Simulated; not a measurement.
**C₆H₁₄FGa: a spread of methods and bases**

Aim: run C₆H₁₄FGa under a spread of inputs, and see what each costs and gives.

Computed with an electronic-structure code, Gaussian basis. Level: the settings change from run to run.

## 1. The geometry

An earlier PBE0-D4 in a triple-zeta def2 set relaxation fixed the geometry.

SMILES `C[CH](C)[Ga]([F])[CH](C)C`, 22 atoms, charge 0, spin multiplicity 1.

Atoms are counted from 1 here; the program's logs count them from 0.

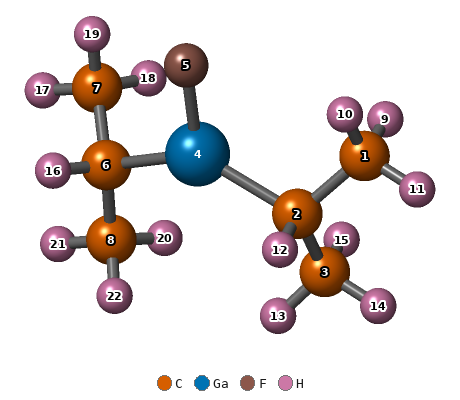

The structure; carbon orange, gallium blue, fluorine brown, hydrogen pink; atoms are numbered from 1 in the order of the file.

## 2. SVWN5/def2-SVP

Set apart from the defaults: unrestricted orbitals, a grid of angular degree 23.

File in.yaml:

```yaml
crystal:
  periodic: [false, false, false]
  atoms:
    - {symbol: C, position_ang: [0.078092, -1.377895, -2.637438]}
    - {symbol: C, position_ang: [0.862240, -0.785960, -1.470616]}
    - {symbol: C, position_ang: [1.286738, -1.852633, -0.467105]}
    - {symbol: Ga, position_ang: [-0.126251, 0.716299, -0.642967]}
    - {symbol: F, position_ang: [-1.068114, 1.625675, -1.851547]}
    - {symbol: C, position_ang: [-0.361999, 1.497139, 1.160061]}
    - {symbol: C, position_ang: [-1.848590, 1.600441, 1.493782]}
    - {symbol: C, position_ang: [0.417528, 0.777935, 2.253537]}
    - {symbol: H, position_ang: [-0.831129, -1.881367, -2.294376]}
    - {symbol: H, position_ang: [-0.224455, -0.614479, -3.356548]}
    - {symbol: H, position_ang: [0.677523, -2.127219, -3.167551]}
    - {symbol: H, position_ang: [1.768598, -0.314223, -1.875338]}
    - {symbol: H, position_ang: [1.895635, -1.445648, 0.344134]}
    - {symbol: H, position_ang: [1.874725, -2.637040, -0.957780]}
    - {symbol: H, position_ang: [0.421806, -2.344274, -0.010816]}
    - {symbol: H, position_ang: [0.031304, 2.517263, 1.059862]}
    - {symbol: H, position_ang: [-1.996956, 2.130380, 2.442004]}
    - {symbol: H, position_ang: [-2.305958, 0.612325, 1.609126]}
    - {symbol: H, position_ang: [-2.404996, 2.135202, 0.720986]}
    - {symbol: H, position_ang: [0.080819, -0.255899, 2.377086]}
    - {symbol: H, position_ang: [0.282028, 1.275456, 3.221147]}
    - {symbol: H, position_ang: [1.491421, 0.748522, 2.050371]}
basis:
  gaussian: {orbitals: def2-SVP, final_grid: {core_spheres: 8, valence_spheres: 7, degree: 23}}
magnetization: {spin_polarized: true, initial_magnetization: 0}
hamiltonian: {xc: {name: SVWN5}}
```

The run is started by

```bash
> dft run in.yaml --threads 4 --pin off --events-out ev --progress --plain --max-ram 46080MiB --backend cpu
```

What it wrote:

```text
Functional definition: SVWN5
  name "SVWN5"
  cite "Dirac, Proc. Camb. Phil. Soc. 26, 376 (1930) doi:10.1017/S0305004100016108"
  cite "Slater, Phys. Rev. 81, 385 (1951) doi:10.1103/PhysRev.81.385"
  cite "Vosko, Wilk & Nusair, Can. J. Phys. 58, 1200 (1980) doi:10.1139/p80-159"
  exchange = slater_x
  correlation = vwn5_c
2263 factors; their error is unknown
mean field evaluation 1: about -61343.6309 eV, gradient 7.9e1 eV
mean field evaluation 2: about -61279.1876 eV, gradient 1.4e2 eV
mean field evaluation 4: about -61372.3954 eV, gradient 1.2e1 eV
mean field evaluation 8: about -61372.8843 eV, gradient 2.2e-1 eV
mean field evaluation 16: about -61372.7835 eV, gradient 1.7e-3 eV
mean field -61372.78345744 eV, -2255.4081920941 hartree, gradient 2.5e-5 eV, S^2 0.000000; 0 other end points of the search recorded, 0 dependent functions left out
reference -61372.78352263 eV, -2255.4081944900 hartree; 45, 45 occupied and 155, 155 virtual orbitals, 2263 factors
Total energy: -61372.78352263 eV, -2255.4081944900 hartree
```

Run time: 1.3 s. Hardware: 4 threads of AMD EPYC 7R13, shared host.

⟨S²⟩ 0.000.

## 3. r2SCAN/def2-TZVP

Options: charge -1, multiplicity 2, high accuracy.

in.yaml, as its differences from that of step 2:

```diff
@@ -26,4 +26,6 @@
 basis:
-  gaussian: {orbitals: def2-SVP, final_grid: {core_spheres: 8, valence_spheres: 7, degree: 23}}
-magnetization: {spin_polarized: true, initial_magnetization: 0}
-hamiltonian: {xc: {name: SVWN5}}
+  gaussian: {orbitals: def2-TZVP}
+total_charge: -1
+magnetization: {spin_polarized: true, initial_magnetization: 1}
+hamiltonian: {xc: {name: r2SCAN}}
+accuracy: high
```

The run is started by

```bash
> dft run in.yaml --threads 4 --pin off --events-out ev --progress --plain --max-ram 46080MiB --backend cuda --devices 0, --max-vram 37GiB
```

What it wrote:

```text
Functional definition: r2SCAN
  name "r2SCAN"
  cite "Furness, Kaplan, Ning, Perdew & Sun, J. Phys. Chem. Lett. 11, 8208 (2020) doi:10.1021/acs.jpclett.0c02405"
  cite "Furness, Kaplan, Ning, Perdew & Sun, J. Phys. Chem. Lett. 11, 9248 (2020) doi:10.1021/acs.jpclett.0c03077"
  parent r2scan
  parameter k0 = 0.174
  parameter k1 = 0.065
  parameter a1 = 4.9479
  exchange = r2scan_x(k0 = k0, k1 = k1, a1 = a1)
  correlation = r2scan_c
6591 factors; integrals over basis functions are off by at most 3.8e-8 eV
mean field evaluation 1: about -61522.1316 eV, gradient 6.9e1 eV
mean field evaluation 2: about -61487.2630 eV, gradient 1.1e2 eV
mean field evaluation 4: about -61544.2384 eV, gradient 8.5e0 eV
mean field evaluation 8: about -61544.5677 eV, gradient 3.9e-1 eV
mean field evaluation 16: about -61544.5686 eV, gradient 1.6e-3 eV
mean field evaluation 32: about -61543.4643 eV, gradient 5.0e0 eV
mean field -61544.56861708 eV, -2261.7211802708 hartree, gradient 4.5e-8 eV, S^2 0.757000; 1 other end points of the search recorded, 0 dependent functions left out
reference -61544.56862156 eV, -2261.7211804354 hartree; 46, 45 occupied and 303, 304 virtual orbitals, 6591 factors
Total energy: -61544.56862156 eV, -2261.7211804354 hartree
```

Wall time 8.5 s (1 × H100 (card shared with other runs) with 4 threads of AMD EPYC 7R13, shared host).

⟨S²⟩ 0.757.

## 4. r2SCANh/def2-mTZVPP

in.yaml, as its differences from that of step 3:

```diff
@@ -26,6 +26,3 @@
 basis:
-  gaussian: {orbitals: def2-TZVP}
-total_charge: -1
-magnetization: {spin_polarized: true, initial_magnetization: 1}
-hamiltonian: {xc: {name: r2SCAN}}
-accuracy: high
+  gaussian: {orbitals: def2-mTZVPP}
+hamiltonian: {xc: {name: r2SCANh}}
```

The run is started by

```bash
> dft run in.yaml --threads 4 --pin off --events-out ev --progress --plain --max-ram 46080MiB --backend cpu
```

What it wrote:

```text
Functional definition: r2SCANh
  name "r2SCANh"
  cite "Bursch, Neugebauer, Ehlert & Grimme, J. Chem. Phys. 156, 134105 (2022) doi:10.1063/5.0086040"
  cite "Furness, Kaplan, Ning, Perdew & Sun, J. Phys. Chem. Lett. 11, 8208 (2020) doi:10.1021/acs.jpclett.0c02405"
  cite "Furness, Kaplan, Ning, Perdew & Sun, J. Phys. Chem. Lett. 11, 9248 (2020) doi:10.1021/acs.jpclett.0c03077"
  parent r2scan
  parameter a = 0.1
  parameter k0 = 0.174
  parameter k1 = 0.065
  parameter a1 = 4.9479
  exchange = (1 - a)*r2scan_x(k0 = k0, k1 = k1, a1 = a1) + a*exact_x
  correlation = r2scan_c
2457 factors; their error is unknown
mean field evaluation 1: about -61522.2779 eV, gradient 1.0e2 eV
mean field evaluation 2: about -61500.7463 eV, gradient 1.4e2 eV
mean field evaluation 4: about -61543.8480 eV, gradient 8.8e0 eV
mean field evaluation 8: about -61543.9837 eV, gradient 2.1e-1 eV
mean field evaluation 16: about -61544.0268 eV, gradient 6.7e-4 eV
mean field -61544.02676961 eV, -2261.7012677434 hartree, gradient 3.6e-5 eV, S^2 0.000000; 0 other end points of the search recorded, 0 dependent functions left out
reference -61544.02678195 eV, -2261.7012681970 hartree; 45, 45 occupied and 199, 199 virtual orbitals, 2457 factors
Total energy: -61544.02678195 eV, -2261.7012681970 hartree
```

Run time: 6 s. Hardware: 4 threads of AMD EPYC 7R13, shared host.

## 5. PBE/cc-pVTZ

Set apart from the defaults: high accuracy.

in.yaml, as its differences from that of step 4:

```diff
@@ -26,3 +26,5 @@
 basis:
-  gaussian: {orbitals: def2-mTZVPP}
-hamiltonian: {xc: {name: r2SCANh}}
+  gaussian: {orbitals: cc-pVTZ}
+hamiltonian: {xc: {name: PBE}}
+accuracy: high
+output: {forces: true}
```

The run is started by

```bash
> dft run in.yaml --threads 4 --pin off --events-out ev --progress --plain --max-ram 46080MiB --backend cuda --devices 0, --max-vram 37GiB
```

What it wrote:

```text
Functional definition: PBE
  name "PBE"
  cite "Perdew, Burke & Ernzerhof, Phys. Rev. Lett. 77, 3865 (1996) doi:10.1103/PhysRevLett.77.3865"
  parent pbe
  parameter kappa = 0.804
  parameter beta = 0.06672455060314922
  exchange = pbe_x(kappa = kappa, mu = beta*pi^2/3)
  correlation = pbe_c(beta = beta)
8278 factors; integrals over basis functions are off by at most 6.3e-8 eV
mean field evaluation 1: about -61498.4744 eV, gradient 1.2e2 eV
mean field evaluation 2: about -61418.6022 eV, gradient 2.1e2 eV
mean field evaluation 4: about -61530.7190 eV, gradient 2.0e1 eV
mean field evaluation 8: about -61531.4242 eV, gradient 4.8e-1 eV
mean field evaluation 16: about -61531.4135 eV, gradient 3.9e-4 eV
mean field -61531.41348207 eV, -2261.2377379762 hartree, gradient 8.1e-8 eV, S^2 0.000000; 0 other end points of the search recorded, 0 dependent functions left out
the calculation of the forces begins
reference -61531.41348766 eV, -2261.2377381814 hartree; 45, 45 occupied and 404, 404 virtual orbitals, 8278 factors
Total energy: -61531.41348766 eV, -2261.2377381814 hartree
Atom 0 at     0.078092    -1.377895    -2.637438 Å, force    -0.020845     0.016800    -0.031651 eV/Å
Atom 1 at     0.862240    -0.785960    -1.470616 Å, force     0.018672    -0.048515    -0.037465 eV/Å
Atom 2 at     1.286738    -1.852633    -0.467105 Å, force     0.016043     0.008575     0.038533 eV/Å
Atom 3 at    -0.126251     0.716299    -0.642967 Å, force     0.173811    -0.142151     0.204477 eV/Å
Atom 4 at    -1.068114     1.625675    -1.851547 Å, force    -0.253896     0.252994    -0.333554 eV/Å
Atom 5 at    -0.361999     1.497139     1.160061 Å, force    -0.011415     0.028280     0.052980 eV/Å
Atom 6 at    -1.848590     1.600441     1.493782 Å, force    -0.036078     0.010334    -0.024979 eV/Å
Atom 7 at     0.417528     0.777935     2.253537 Å, force     0.038274    -0.012771    -0.007043 eV/Å
Atom 8 at    -0.831129    -1.881367    -2.294376 Å, force    -0.177762    -0.098551     0.058618 eV/Å
Atom 9 at    -0.224455    -0.614479    -3.356548 Å, force    -0.064830     0.140667    -0.150289 eV/Å
Atom 10 at     0.677523    -2.127219    -3.167551 Å, force     0.117165    -0.155366    -0.114600 eV/Å
Atom 11 at     1.768598    -0.314223    -1.875338 Å, force     0.161870     0.105530    -0.071811 eV/Å
Atom 12 at     1.895635    -1.445648     0.344134 Å, force     0.123086     0.063374     0.162980 eV/Å
Atom 13 at     1.874725    -2.637040    -0.957780 Å, force     0.122991    -0.168817    -0.094341 eV/Å
Atom 14 at     0.421806    -2.344274    -0.010816 Å, force    -0.159603    -0.103917     0.092025 eV/Å
Atom 15 at     0.031304     2.517263     1.059862 Å, force     0.076320     0.190482    -0.035194 eV/Å
Atom 16 at    -1.996956     2.130380     2.442004 Å, force    -0.038201     0.108884     0.196308 eV/Å
Atom 17 at    -2.305958     0.612325     1.609126 Å, force    -0.098089    -0.184751     0.022479 eV/Å
Atom 18 at    -2.404996     2.135202     0.720986 Å, force    -0.120218     0.102899    -0.143509 eV/Å
Atom 19 at     0.080819    -0.255899     2.377086 Å, force    -0.057884    -0.199675     0.035127 eV/Å
Atom 20 at     0.282028     1.275456     3.221147 Å, force    -0.022832     0.097032     0.206169 eV/Å
Atom 21 at     1.491421     0.748522     2.050371 Å, force     0.213421    -0.011334    -0.025261 eV/Å
Dipole moment:     0.293689    -0.243340     0.350208 e Å
```

Run time: 8.5 s. Hardware: 1 × H100 (card shared with other runs) with 4 threads of AMD EPYC 7R13, shared host.

Largest force 0.490 eV/Å, dipole 2.49 D.

## 6. wB97/aug-pcseg-2

This run has multiplicity 3, atoms shaken by 0.08 Å, high accuracy, the search for lower states set to light.

File in.yaml:

```yaml
crystal:
  periodic: [false, false, false]
  atoms:
    - {symbol: C, position_ang: [-0.021713, -1.366859, -2.658026]}
    - {symbol: C, position_ang: [0.740905, -0.850254, -1.449068]}
    - {symbol: C, position_ang: [1.374666, -1.829020, -0.467458]}
    - {symbol: Ga, position_ang: [-0.107605, 0.669398, -0.539000]}
    - {symbol: F, position_ang: [-1.125641, 1.677176, -1.769805]}
    - {symbol: C, position_ang: [-0.455620, 1.531780, 1.207833]}
    - {symbol: C, position_ang: [-1.867751, 1.565593, 1.487879]}
    - {symbol: C, position_ang: [0.453680, 0.856599, 2.144186]}
    - {symbol: H, position_ang: [-0.800690, -1.903830, -2.257186]}
    - {symbol: H, position_ang: [-0.131288, -0.607497, -3.262516]}
    - {symbol: H, position_ang: [0.509429, -1.982445, -3.229532]}
    - {symbol: H, position_ang: [1.762090, -0.480062, -1.900264]}
    - {symbol: H, position_ang: [1.910293, -1.438613, 0.334821]}
    - {symbol: H, position_ang: [1.966419, -2.631739, -1.000451]}
    - {symbol: H, position_ang: [0.602051, -2.326693, 0.023122]}
    - {symbol: H, position_ang: [0.213196, 2.534014, 0.999305]}
    - {symbol: H, position_ang: [-2.029150, 2.117036, 2.547015]}
    - {symbol: H, position_ang: [-2.395952, 0.767456, 1.600615]}
    - {symbol: H, position_ang: [-2.388613, 2.116168, 0.690128]}
    - {symbol: H, position_ang: [0.090902, -0.254298, 2.417393]}
    - {symbol: H, position_ang: [0.254458, 1.134446, 3.453470]}
    - {symbol: H, position_ang: [1.535342, 0.744862, 2.111363]}
basis:
  gaussian: {orbitals: aug-pcseg-2}
magnetization: {spin_polarized: true, initial_magnetization: 2}
hamiltonian: {xc: {name: wB97}}
accuracy: high
scf: {lower_state_search: light}
```

Launched as before.

What it wrote:

```text
Functional definition: wB97
  name "wB97"
  cite "Chai & Head-Gordon, J. Chem. Phys. 128, 084106 (2008) doi:10.1063/1.2834918"
  cite "Becke, J. Chem. Phys. 107, 8554 (1997) doi:10.1063/1.475007"
  parameter omega = 0.4/bohr
  parameter cx1 = 1.13116
  parameter cx2 = -2.74915
  parameter cx3 = 12.0900
  parameter cx4 = -5.71642
  parameter css1 = -2.55352
  parameter css2 = 11.8926
  parameter css3 = -26.9452
  parameter css4 = 17.0927
  parameter cos1 = 3.99051
  parameter cos2 = -17.0066
  parameter cos3 = 1.07292
  parameter cos4 = 8.88211
  # The coefficients of nought are those of the uniform gas.
  exchange = spin_sum(e_x_unif_sr(omega)*poly(b97_u_x, 1, cx1, cx2, cx3, cx4)) + exact_x_lr(omega)
  correlation = spin_sum(e_c_pw_same_spin*poly(b97_u_same, 1, css1, css2, css3, css4))
      + integral(e_c_pw_opposite_spin*poly(b97_u_opposite, 1, cos1, cos2, cos3, cos4))
10198 factors; integrals over basis functions are off by at most 7.4e-9 eV
2084 factors; integrals over basis functions are off by at most 2.6e-9 eV
mean field evaluation 1: about -61532.0848 eV, gradient 5.4e1 eV
mean field evaluation 2: about -61534.9911 eV, gradient 5.5e1 eV
mean field evaluation 4: about -61545.1814 eV, gradient 3.1e0 eV
mean field evaluation 8: about -61545.2965 eV, gradient 5.0e-1 eV
mean field evaluation 16: about -61545.8885 eV, gradient 1.3e-1 eV
mean field evaluation 32: about -61545.7769 eV, gradient 8.1e-1 eV
mean field -61545.89134635 eV, -2261.7697896748 hartree, gradient 3.2e-8 eV, S^2 2.012243; 4 other end points of the search recorded, 0 dependent functions left out
reference -61545.89134525 eV, -2261.7697896344 hartree; 46, 44 occupied and 657, 659 virtual orbitals, 10198 factors
Total energy: -61545.89134525 eV, -2261.7697896344 hartree
```

It took 40 s on 1 × H100 (card shared with other runs) with 4 threads of AMD EPYC 7R13, shared host; peak host memory 3.6 GiB.

⟨S²⟩ 2.012.

## 7. wB97/def2-mTZVPP

This run has a point charge of 0.50 e beside it, the search for lower states set to off.

File in.yaml:

```yaml
crystal:
  periodic: [false, false, false]
  atoms:
    - {symbol: C, position_ang: [0.078092, -1.377895, -2.637438]}
    - {symbol: C, position_ang: [0.862240, -0.785960, -1.470616]}
    - {symbol: C, position_ang: [1.286738, -1.852633, -0.467105]}
    - {symbol: Ga, position_ang: [-0.126251, 0.716299, -0.642967]}
    - {symbol: F, position_ang: [-1.068114, 1.625675, -1.851547]}
    - {symbol: C, position_ang: [-0.361999, 1.497139, 1.160061]}
    - {symbol: C, position_ang: [-1.848590, 1.600441, 1.493782]}
    - {symbol: C, position_ang: [0.417528, 0.777935, 2.253537]}
    - {symbol: H, position_ang: [-0.831129, -1.881367, -2.294376]}
    - {symbol: H, position_ang: [-0.224455, -0.614479, -3.356548]}
    - {symbol: H, position_ang: [0.677523, -2.127219, -3.167551]}
    - {symbol: H, position_ang: [1.768598, -0.314223, -1.875338]}
    - {symbol: H, position_ang: [1.895635, -1.445648, 0.344134]}
    - {symbol: H, position_ang: [1.874725, -2.637040, -0.957780]}
    - {symbol: H, position_ang: [0.421806, -2.344274, -0.010816]}
    - {symbol: H, position_ang: [0.031304, 2.517263, 1.059862]}
    - {symbol: H, position_ang: [-1.996956, 2.130380, 2.442004]}
    - {symbol: H, position_ang: [-2.305958, 0.612325, 1.609126]}
    - {symbol: H, position_ang: [-2.404996, 2.135202, 0.720986]}
    - {symbol: H, position_ang: [0.080819, -0.255899, 2.377086]}
    - {symbol: H, position_ang: [0.282028, 1.275456, 3.221147]}
    - {symbol: H, position_ang: [1.491421, 0.748522, 2.050371]}
basis:
  gaussian: {orbitals: def2-mTZVPP, point_charges: [{charge: 0.50, position_ang: [5.354, 0.691, -0.122]}]}
hamiltonian: {xc: {name: wB97}}
scf: {lower_state_search: off}
```

The run is started by

```bash
> dft run in.yaml --threads 4 --pin off --events-out ev --progress --plain --max-ram 46080MiB --backend cpu
```

What it wrote:

```text
Functional definition: wB97
  name "wB97"
  cite "Chai & Head-Gordon, J. Chem. Phys. 128, 084106 (2008) doi:10.1063/1.2834918"
  cite "Becke, J. Chem. Phys. 107, 8554 (1997) doi:10.1063/1.475007"
  parameter omega = 0.4/bohr
  parameter cx1 = 1.13116
  parameter cx2 = -2.74915
  parameter cx3 = 12.0900
  parameter cx4 = -5.71642
  parameter css1 = -2.55352
  parameter css2 = 11.8926
  parameter css3 = -26.9452
  parameter css4 = 17.0927
  parameter cos1 = 3.99051
  parameter cos2 = -17.0066
  parameter cos3 = 1.07292
  parameter cos4 = 8.88211
  # The coefficients of nought are those of the uniform gas.
  exchange = spin_sum(e_x_unif_sr(omega)*poly(b97_u_x, 1, cx1, cx2, cx3, cx4)) + exact_x_lr(omega)
  correlation = spin_sum(e_c_pw_same_spin*poly(b97_u_same, 1, css1, css2, css3, css4))
      + integral(e_c_pw_opposite_spin*poly(b97_u_opposite, 1, cos1, cos2, cos3, cos4))
these checks for a lower state are left out or cut short: stability, starts, cluster_reference, orbital_swaps, neighbouring_geometries, increment
2443 factors; their error is unknown
762 factors; integrals over basis functions are off by at most 2.0e-5 eV
mean field evaluation 1: about -61544.9015 eV, gradient 6.5e1 eV
mean field evaluation 2: about -61546.6095 eV, gradient 6.8e1 eV
mean field evaluation 4: about -61552.8541 eV, gradient 2.4e0 eV
mean field evaluation 8: about -61552.8716 eV, gradient 2.6e-1 eV
mean field evaluation 16: about -61552.8062 eV, gradient 2.2e-4 eV
mean field -61552.80622433 eV, -2262.0239067534 hartree, gradient 9.0e-6 eV, S^2 0.000000; 0 other end points of the search recorded, 0 dependent functions left out
reference -61552.80621170 eV, -2262.0239062893 hartree; 45, 45 occupied and 199, 199 virtual orbitals, 2443 factors
Total energy: -61552.80621170 eV, -2262.0239062893 hartree
Checks for a lower state left out: stability, starts, cluster_reference, orbital_swaps, neighbouring_geometries, increment
```

Run time: 3.9 s. Hardware: 4 threads of AMD EPYC 7R13, shared host.

## 8. PBE-QIDH/6-31G*

Set apart from the defaults: charge -1, multiplicity 2, atoms shaken by 0.03 Å, the search for lower states set to off.

File in.yaml:

```yaml
crystal:
  periodic: [false, false, false]
  atoms:
    - {symbol: C, position_ang: [0.063035, -1.329302, -2.595082]}
    - {symbol: C, position_ang: [0.810077, -0.828918, -1.473776]}
    - {symbol: C, position_ang: [1.370549, -1.858781, -0.469824]}
    - {symbol: Ga, position_ang: [-0.101520, 0.731796, -0.635808]}
    - {symbol: F, position_ang: [-1.042423, 1.651291, -1.910275]}
    - {symbol: C, position_ang: [-0.373134, 1.458196, 1.154614]}
    - {symbol: C, position_ang: [-1.828788, 1.626415, 1.500128]}
    - {symbol: C, position_ang: [0.409101, 0.780932, 2.284828]}
    - {symbol: H, position_ang: [-0.856872, -1.883531, -2.317514]}
    - {symbol: H, position_ang: [-0.212289, -0.571916, -3.363336]}
    - {symbol: H, position_ang: [0.757857, -2.150765, -3.187771]}
    - {symbol: H, position_ang: [1.783168, -0.362545, -1.838266]}
    - {symbol: H, position_ang: [1.872466, -1.447309, 0.316886]}
    - {symbol: H, position_ang: [1.844455, -2.609038, -0.958061]}
    - {symbol: H, position_ang: [0.464755, -2.323193, -0.011300]}
    - {symbol: H, position_ang: [0.005034, 2.544765, 1.081669]}
    - {symbol: H, position_ang: [-1.982556, 2.120943, 2.442550]}
    - {symbol: H, position_ang: [-2.312015, 0.571251, 1.632848]}
    - {symbol: H, position_ang: [-2.440954, 2.127293, 0.749725]}
    - {symbol: H, position_ang: [0.064764, -0.226608, 2.394024]}
    - {symbol: H, position_ang: [0.261777, 1.321679, 3.260202]}
    - {symbol: H, position_ang: [1.478491, 0.753748, 2.048479]}
basis:
  gaussian: {orbitals: "6-31G*"}
total_charge: -1
magnetization: {spin_polarized: true, initial_magnetization: 1}
hamiltonian: {xc: {name: PBE-QIDH}}
scf: {lower_state_search: off}
```

Same command.

What it wrote:

```text
Functional definition: PBE-QIDH
  name "PBE-QIDH"
  cite "Brémond, Sancho-García, Pérez-Jiménez & Adamo, J. Chem. Phys. 141, 031101 (2014) doi:10.1063/1.4890314"
  cite "Perdew, Burke & Ernzerhof, Phys. Rev. Lett. 77, 3865 (1996) doi:10.1103/PhysRevLett.77.3865"
  parameter a = 3^(-1/3)
  parameter c = 1/3
  exchange = (1 - a)*pbe_x + a*exact_x
  correlation = (1 - c)*pbe_c + c*(mp2_os + mp2_ss)
these checks for a lower state are left out or cut short: stability, starts, cluster_reference, orbital_swaps, neighbouring_geometries, increment
1748 factors; integrals over basis functions are off by at most 7.1e-4 eV
mean field evaluation 1: about -61488.9334 eV, gradient 2.8e1 eV
mean field evaluation 2: about -61489.0113 eV, gradient 2.8e1 eV
mean field evaluation 4: about -61493.4070 eV, gradient 3.5e0 eV
mean field evaluation 8: about -61493.7064 eV, gradient 1.1e0 eV
mean field evaluation 16: about -61493.9041 eV, gradient 5.6e-2 eV
mean field evaluation 32: about -61493.9043 eV, gradient 1.8e-5 eV
mean field -61493.90433665 eV, -2259.8593023064 hartree, gradient 8.7e-6 eV, S^2 0.757813; 0 other end points of the search recorded, 0 dependent functions left out
16 core orbitals not correlated: weight in the atoms' cores, before any rotation towards them, 1.000 or more for the frozen orbitals, at most 0.000 for the correlated occupied ones
reference -61493.90435558 eV, -2259.8593030020 hartree; 30, 29 occupied and 122, 123 virtual orbitals, 1748 factors
second order -37.98213448 eV of doubles, -0.00000000 eV of singles
Total energy: -61506.56506707 eV, -2260.3245755677 hartree
Checks for a lower state left out: stability, starts, cluster_reference, orbital_swaps, neighbouring_geometries, increment
```

It took 6.5 s on 4 threads of AMD EPYC 7R13, shared host.

⟨S²⟩ 0.758.

(Continued in part 2 of 2.)
